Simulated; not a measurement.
## Bi2S3 (Bismuthinite): a sound gap and some common mistakes

A sound PBE run on Bi2S3 (Bismuthinite) is set beside faulty ones.

Method: DFT, PBE, plane waves, PAW.

The database entry behind the starting cell differs from later determinations by our own check (about 0.4 % long), so it need not match the best structure at ambient conditions.

## (1) Set-up

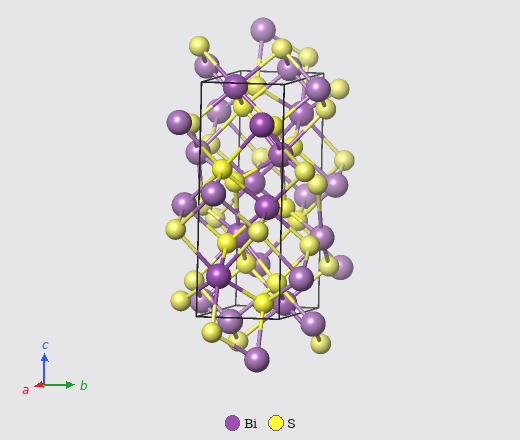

Start, viewed slightly off an axis; bismuth purple, sulfur yellow. Some periodic images of atoms are drawn too.

The cell and positions come from the Crystallography Open Database and are kept as given unless a step says otherwise. Spin-orbit coupling is left out unless a step names it. The default PAW set here is soft_2. Its files were made with PBE.

## (2) The sound run: PBE bands

Levels along a band path, at the cheap level, show where the edges lie and whether the meshes to come will hold them.

Contents of input.yaml:

```yaml
crystal:
  lattice:
    - [11.345, 0.0, 0.0]
    - [0.0, 3.994, 0.0]
    - [0.0, 0.0, 11.193]
  atoms:
    - { symbol: Bi, position: [0.4835, 0.25, 0.3257] }
    - { symbol: Bi, position: [0.0165, 0.75, 0.8257] }
    - { symbol: Bi, position: [0.9835, 0.25, 0.1743] }
    - { symbol: Bi, position: [0.5165, 0.75, 0.6743] }
    - { symbol: Bi, position: [0.3407, 0.75, 0.0339] }
    - { symbol: Bi, position: [0.1593, 0.25, 0.5339] }
    - { symbol: Bi, position: [0.8407, 0.75, 0.4661] }
    - { symbol: Bi, position: [0.6593, 0.25, 0.9661] }
    - { symbol: S, position: [0.2835, 0.25, 0.1943] }
    - { symbol: S, position: [0.2165, 0.75, 0.6943] }
    - { symbol: S, position: [0.7835, 0.25, 0.3057] }
    - { symbol: S, position: [0.7165, 0.75, 0.8057] }
    - { symbol: S, position: [0.5495, 0.75, 0.1286] }
    - { symbol: S, position: [0.9505, 0.25, 0.6286] }
    - { symbol: S, position: [0.0495, 0.75, 0.3714] }
    - { symbol: S, position: [0.4505, 0.25, 0.8714] }
    - { symbol: S, position: [0.3767, 0.75, 0.4414] }
    - { symbol: S, position: [0.1233, 0.25, 0.9414] }
    - { symbol: S, position: [0.8767, 0.75, 0.0586] }
    - { symbol: S, position: [0.6233, 0.25, 0.5586] }
kpoints:
  mp_grid: { grid: [2, 6, 2] }
  band_path:
    path:
      - [[0.0, 0.0, 0.0], [0.5, 0.0, 0.0], [0.5, 0.5, 0.0], [0.0, 0.5, 0.0], [0.0, 0.0, 0.0], [0.0, 0.0, 0.5], [0.5, 0.0, 0.5], [0.5, 0.5, 0.5], [0.0, 0.5, 0.5], [0.0, 0.0, 0.5]]
      - [[0.5, 0.0, 0.0], [0.5, 0.0, 0.5]]
      - [[0.0, 0.5, 0.0], [0.0, 0.5, 0.5]]
      - [[0.5, 0.5, 0.0], [0.5, 0.5, 0.5]]
    npoints: 10
hamiltonian:
  xc: pbe
scf:
  occupations: { method: fermi_dirac, width: 0.02 }
  n_extra_bands: 10
output:
  eigenvalues: true
  forces: true
  stress: true
  write_density: true
  write_potential: true
  elf: true
  volumetric_format: npy
```

Run with:

```sh
dft run input.yaml --threads 3 --pin off --max-ram 92160MiB --backend cuda --events-out ev --progress --plain --runs-dir out --devices 1 --max-vram 13GiB
```

Numbers of over 12 decimals in the logs are rounded to 6 here.

Log:

```text
scf.n_extra_bands = 10 over 96 filled bands (N_el = 192.0): the run solves 106 bands
GPUs: using 1 of 1 available (devices: 1).
Engine: dft, x86_64-unknown-linux-gnu
Pseudopotentials: kind: paw
Pseudopotential: Bi, paw, valence charge 15, recommended cutoff 420 eV (normal), Bi.paw
Pseudopotential: S, paw, valence charge 6, recommended cutoff 420 eV (normal), S.paw
Functional definition: PBE
  parameter kappa = 0.804
  parameter beta = 0.066725
  exchange = pbe_x(kappa = kappa, mu = beta*pi^2/3)
  correlation = pbe_c(beta = beta)
device memory: the entry about to start is reckoned to put 7.0 GiB on a device that reports 54.6 GiB free (of which the cap on the GPU budget leaves the run 13.0 GiB)
GPU FFT provider: cuFFT
GPU libraries: cuBLAS 13.8.2, cuFFT 12.4.0, cuSOLVER 12.3.4
Crystal: 20 atoms, lattice volume = 507.176 Å³
Basis set: ecut = 420 eV, 9929 PW (Γ), exchange–correlation on 160×54×150 points (8 copies of the dense FFT grid, shifted against one another)
Bands: 106, of which v1, the nominal top of the filled ones, is band 96 counted from 1 (95 counted from 0)
Symmetry: 8 space group operations
Space group: Pnma (ITA 62), of the structure as read, at distance tolerance 8.0e-5 Å
k-points: 16 of 24
Non-local potential: Bi, projectors of the file, l = 0: 2, l = 1: 2, l = 2: 2, l = 3: 2
Non-local potential: S, projectors of the file, l = 0: 2, l = 1: 2, l = 2: 2
PAW form: soft (Blöchl's): semilocal exchange-correlation on the pseudo side does not see the compensation charge
PAW one-centre angular grid: Bi, 590 points (default); XC on 64 Gauss nodes
PAW one-centre angular grid: S, 110 points (default); XC on 64 Gauss nodes
Initial density: superposition of atomic densities (neutral atoms: chi_scale 0, normalization atom), corrected by the library's trained network
Initial wavefunctions: pseudopotential atomic-orbital guess
GPU buffer pool allocated for 162000 grid points (all kernels)
GPU transforms: local potential and band sums: pruned to the plane-wave sphere, on 75×27×75
Functional: x = pbe(κ = 0.804, μ = 0.219515), c = pbe(β = 0.066725)
SCF iter   1: F=—  HF=-110004.219245 eV  |F-HF|=—  |Δ(HF+E_count)|=         —  Δρ=1.23e-3  dr2=6.82e-3  ethr=1.77e-3  ⟨swp⟩=6.3  Hψ=6921  notcnv=0
preconditioner: auto → Resta (q_TF=auto, 2.321 Å⁻¹)  ε∞=3.3  [insulator: Δε(μ)=1.425 eV  Ē_g=15.077 eV  σ=0.020 eV  W_gap=1.00  n_scr=114 (ndim 8)  ℏωp=22.8 eV  f_vac=0.012  D(μ)=0.00/eV (n_scr^D=0)  ε∞_Penn≈3.3]
SCF iter   2: F=—  HF=-110004.216433 eV  |F-HF|=—  |Δ(HF+E_count)|=   2.81e-3  Δρ=6.70e-4  dr2=1.28e-3  ethr=3.55e-6  ⟨swp⟩=2.2  Hψ=3666  notcnv=0  defer=60
SCF iter   3: F=—  HF=-110004.217664 eV  |F-HF|=—  |Δ(HF+E_count)|=   1.23e-3  Δρ=3.34e-4  dr2=3.29e-4  ethr=6.64e-7  ⟨swp⟩=3.0  Hψ=3299  notcnv=0  defer=60
SCF iter   4: F=—  HF=-110004.218426 eV  |F-HF|=—  |Δ(HF+E_count)|=   7.61e-4  Δρ=6.68e-5  dr2=2.37e-5  ethr=1.71e-7  ⟨swp⟩=2.0  Hψ=2521  notcnv=0  defer=60
SCF iter   5: F=—  HF=-110004.218814 eV  |F-HF|=—  |Δ(HF+E_count)|=   3.88e-4  Δρ=2.39e-5  dr2=6.89e-6  ethr=1.23e-8  ⟨swp⟩=2.0  Hψ=3161  notcnv=0  defer=60
SCF iter   6: F=—  HF=-110004.218818 eV  |F-HF|=—  |Δ(HF+E_count)|=   4.42e-6  Δρ=8.46e-6  dr2=7.58e-7  ethr=3.59e-9  ⟨swp⟩=2.0  Hψ=2329  notcnv=0  defer=60
SCF iter   7: F=—  HF=-110004.218819 eV  |F-HF|=—  |Δ(HF+E_count)|=   7.04e-7  Δρ=4.62e-6  dr2=1.83e-7  ethr=3.95e-10  ⟨swp⟩=2.4  Hψ=2742  notcnv=0  defer=60
SCF iter   8: F=-110004.218819 eV  HF=-110004.218819 eV  |F-HF|=2.14e-9  |Δ(HF+E_count)|=   4.49e-8  Δρ=1.84e-6  dr2=1.12e-8  ethr=5.21e-11  ⟨swp⟩=15.9  Hψ=18782  notcnv=0
SCF 1 converged in 8 iterations: F = -110004.218819 eV  dr2 = 1.12e-8
[...]
device memory: the entry about to start is reckoned to put 7.0 GiB on a device that reports 64.3 GiB free (of which the cap on the GPU budget leaves the run 13.0 GiB)
NSCF: frozen V_eff on 124 k-points
SCF converged after 8 iterations
Free energy (F): -110004.218819 eV
Harris-Foulkes:  -110004.218819 eV  (|F-HF|=2.14e-9)
Internal energy: -110004.218819 eV  (E = F + TS)
E sigma→0 (E₀):  -110004.218819 eV
Fermi energy:    8.281720 eV
--- Per-component energies (eV) ---
  E_band       = -931.240535
  E_kinetic    = 3683.815585
  E_local      = -14399.547366  (includes V_loc(G=0)·N_el)
  E_nonlocal   = 4843.263893
  E_hartree    = 4747.786061
  E_xc         = -2379.065561
  E_vxc        = -2205.782596  (∫ρ·V_xc dr)
  E_paw        = -92506.944080  (= ΣΔE_a)
  E_vpaw       = -2348.566549  (= ΣTr[D̂ρ^β])
  E_aug_tail   = -0.003399  (compensation charges beyond the density's cutoff)
  E_ewald      = -13993.523952
  E_smearing   = -0.000000  (= −TS)
  E_closure    = 0.000000  (closes the sum)
  Σ components = -110004.218819   (vs F -110004.218819, Δ=0.00e0)
--- Forces (eV/Å), atoms counted from 1 ---
  atom   1  Bi     0.15685974     0.00000000    -0.06437265
  atom   2  Bi    -0.15685974    -0.00000000    -0.06437265
  atom   3  Bi     0.15685974     0.00000000     0.06437265
  atom   4  Bi    -0.15685974     0.00000000     0.06437265
  atom   5  Bi    -0.16193282     0.00000000    -0.04248117
  atom   6  Bi     0.16193282     0.00000000    -0.04248117
  atom   7  Bi    -0.16193282    -0.00000000     0.04248117
  atom   8  Bi     0.16193282    -0.00000000     0.04248117
[...]
atom  17  S     -0.04092672     0.00000000     0.18576519
  atom  18  S      0.04092672     0.00000000     0.18576519
  atom  19  S     -0.04092672     0.00000000    -0.18576519
  atom  20  S      0.04092672    -0.00000000    -0.18576519
  max |Σ_I F_I| component: 3.47e-17 eV/Å
--- Stress (GPa, compression-positive) ---
        1.940416       0.000000      -0.000000
        0.000000       1.494432      -0.000000
       -0.000000      -0.000000       1.143424
  P = ⅓ Tr σ = 1.5261 GPa (15.261 kbar)
--- Band table (eV; the first three rows and the last of 16) ---
  k-point 0: bands = [... 92 lower, 7.3573, 7.3674, 7.4345, 7.4787, 8.9861, 9.3104, 9.4581, 9.7201, ... 6 higher]
  k-point 1: bands = [... 92 lower, 7.2589, 7.2589, 7.4831, 7.4831, 9.1504, 9.1504, 9.9189, 9.9189, ... 6 higher]
  k-point 2: bands = [... 92 lower, 7.2210, 7.2340, 7.3866, 7.4159, 9.2991, 9.3736, 9.9383, 10.1938, ... 6 higher]
  k-point 15: bands = [... 92 lower, 6.9720, 6.9720, 6.9720, 6.9720, 9.8503, 9.8503, 9.8503, 9.8503, ... 6 higher]
```

It took 18 s on 1 × NVIDIA H100 80GB HBM3 (shared by 6 runs) with 3 threads of AMD EPYC 7R13 (Zen 3), shared host; peak memory 1.4 GiB.

Numbers from this step:

* pressure: 1.526 GPa
* filled bands: 96
* gap: 1.390 eV
* valence top at: k = (0.350, 0.000, 0.000)
* conduction bottom at: k = (0.000, 0.000, 0.150)
* least direct gap: 1.423 eV

The gap is indirect, with the least direct gap 0.03 eV higher.

## (3) Faulty input 1

input.yaml, the sections that differ from step 2:

```yaml
kpoints:
  mp_grid: { grid: [2, 6, 2] }
  band_path:
    path:
      - [0.0, 0.0, 0.0]
      - [0.5, 0.0, 0.0]
      - [0.5, 0.5, 0.0]
      - [0.0, 0.5, 0.0]
      - [0.0, 0.0, 0.5]
      - [0.5, 0.0, 0.5]
      - [0.5, 0.5, 0.5]
      - [0.0, 0.5, 0.5]
      - [0.35, 0.0, 0.0]
      - [0.0, 0.0, 0.15]
      - [0.0, 0.0, 0.2]
    npoints: 1
scf:
  occupations: { method: fixed }
  n_extra_bands: 10
  max_iter: 3
output:
  eigenvalues: true
  forces: true
  stress: true
# crystal, hamiltonian: as in step 2
```

Log:

```text
scf.n_extra_bands = 10 over 96 filled bands (N_el = 192.0): the run solves 106 bands
GPUs: using 1 of 1 available (devices: 1).
Engine: dft, x86_64-unknown-linux-gnu
Pseudopotentials: kind: paw
Pseudopotential: Bi, paw, valence charge 15, recommended cutoff 420 eV (normal), Bi.paw
Pseudopotential: S, paw, valence charge 6, recommended cutoff 420 eV (normal), S.paw
Functional definition: PBE
  parameter kappa = 0.804
  parameter beta = 0.066725
  exchange = pbe_x(kappa = kappa, mu = beta*pi^2/3)
  correlation = pbe_c(beta = beta)
device memory: the entry about to start is reckoned to put 7.0 GiB on a device that reports 41.6 GiB free (of which the cap on the GPU budget leaves the run 13.0 GiB)
GPU FFT provider: cuFFT
GPU libraries: cuBLAS 13.8.2, cuFFT 12.4.0, cuSOLVER 12.3.4
Crystal: 20 atoms, lattice volume = 507.176 Å³
Basis set: ecut = 420 eV, 9929 PW (Γ), exchange–correlation on 160×54×150 points (8 copies of the dense FFT grid, shifted against one another)
Bands: 106, of which v1, the nominal top of the filled ones, is band 96 counted from 1 (95 counted from 0)
Symmetry: 8 space group operations
Space group: Pnma (ITA 62), of the structure as read, at distance tolerance 8.0e-5 Å
k-points: 16 of 24
Non-local potential: Bi, projectors of the file, l = 0: 2, l = 1: 2, l = 2: 2, l = 3: 2
Non-local potential: S, projectors of the file, l = 0: 2, l = 1: 2, l = 2: 2
PAW form: soft (Blöchl's): semilocal exchange-correlation on the pseudo side does not see the compensation charge
PAW one-centre angular grid: Bi, 590 points (default); XC on 64 Gauss nodes
PAW one-centre angular grid: S, 110 points (default); XC on 64 Gauss nodes
Initial density: superposition of atomic densities (neutral atoms: chi_scale 0, normalization atom), corrected by the library's trained network
Initial wavefunctions: pseudopotential atomic-orbital guess
GPU buffer pool allocated for 162000 grid points (all kernels)
GPU transforms: local potential and band sums: pruned to the plane-wave sphere, on 75×27×75
Functional: x = pbe(κ = 0.804, μ = 0.219515), c = pbe(β = 0.066725)
SCF iter   1: F=—  HF=-110004.213502 eV  |F-HF|=—  |Δ(HF+E_count)|=         —  Δρ=1.19e-3  dr2=6.66e-3  ethr=1.77e-3  ⟨swp⟩=9.5  Hψ=17996  notcnv=0
preconditioner: auto → Resta (q_TF=auto, 2.321 Å⁻¹)  ε∞=3.3  [insulator: Δε(μ)=1.425 eV  Ē_g=15.077 eV  n_scr=114 (ndim 8)  ℏωp=22.8 eV  f_vac=0.012  ε∞_Penn≈3.3]
SCF iter   2: F=—  HF=-110004.216399 eV  |F-HF|=—  |Δ(HF+E_count)|=   2.90e-3  Δρ=6.27e-4  dr2=1.10e-3  ethr=3.47e-6  ⟨swp⟩=4.9  Hψ=8931  notcnv=0
SCF iter   3: F=—  HF=-110004.218222 eV  |F-HF|=—  |Δ(HF+E_count)|=   1.82e-3  Δρ=3.02e-4  dr2=2.95e-4  ethr=5.73e-7  ⟨swp⟩=4.0  Hψ=6844  notcnv=0
Error: did not converge after 3 iterations: dr2 = 2.95e-4 (threshold 1.00e-7), under the density mixer `msr1`, which `scf.mixing.algorithm: auto` chose by the deck's other keys (type `scf.mixing.algorithm: msr1` to keep it); at k-index 0, counted from 0 in this SCF's own list of k-points, the highest band that the last eigensolve's fill by count filled, 7.477499 eV, and the lowest that it left empty, 8.984282 eV, lay [...]
```

It took 5.1 s on 1 × NVIDIA H100 80GB HBM3 (shared by 6 runs) with 3 threads; peak memory 0.96 GiB.

Question: What is the fault?

The run stopped without converging, so none of its numbers is a property of the system.

The program's message: “Error: did not converge after 3 iterations: dr2 = 2.95e-4 (threshold 1.00e-7), under the density mixer `msr1`, which `scf.mixing.algorithm: auto` chose by the deck's other keys (type `scf.mixing.algor …”

The fault: too few SCF iterations. The loop ends before the density is self-consistent.

[end of part 1 of 2]

[Paths, hosts, dates, memory and timing lines, banners, echoed tables and standing remarks are left out of the program output.]

[Logs are printed without paths, hosts, clocks, repeated set-up lines and the standing remarks that a program may print on its own settings, such as how far it seeks lower states.]

[Runs of the session that timed out or met a known fault of the program may be left out.]

[Cells called generated may have been cut or substituted from an entry of the Crystallography Open Database or the Materials Project.]

[Hosts, paths, dates, database ids (printed as entryN), source tags and the programs' standing remarks are cut or masked in the printed files.]
